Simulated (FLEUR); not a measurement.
# Magnetic order in a calculation of NaVF₃

NaVF₃, cubic, space group Pm3̄m (No. 221). Collinear spins, LDA+U in FLEUR. Arrows show the moments; their direction in space is only a way to draw them. Other atoms are drawn small. Thin lines mark a cell that repeats in the calculation.

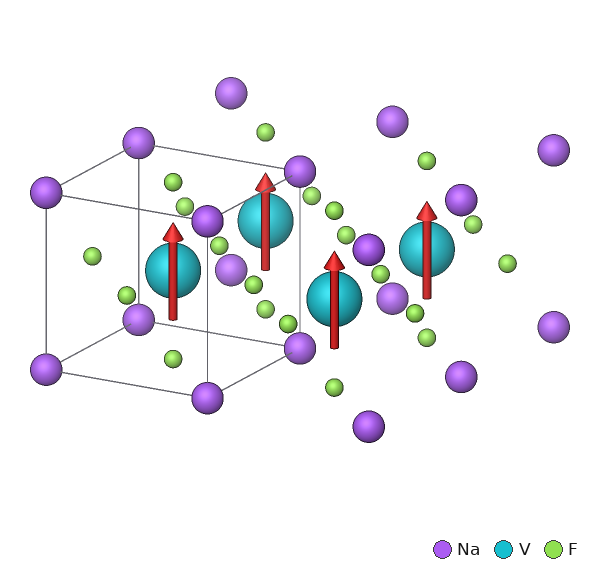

The V atoms carry 2.71 μB each, as FLEUR attributes them to the atoms. The cell that ran holds one such atom, so the moments of all V atoms are parallel by construction. Whether this order is the lowest in energy takes runs of other orders to tell.

The run (FLEUR, SCF, LDA+U, LAPW, spin-polarised, NaVF3, 5 atoms, k-mesh 6×6×6) took 21 s on 4 MPI ranks of Intel Xeon 6975P-C (Granite Rapids), shared host.
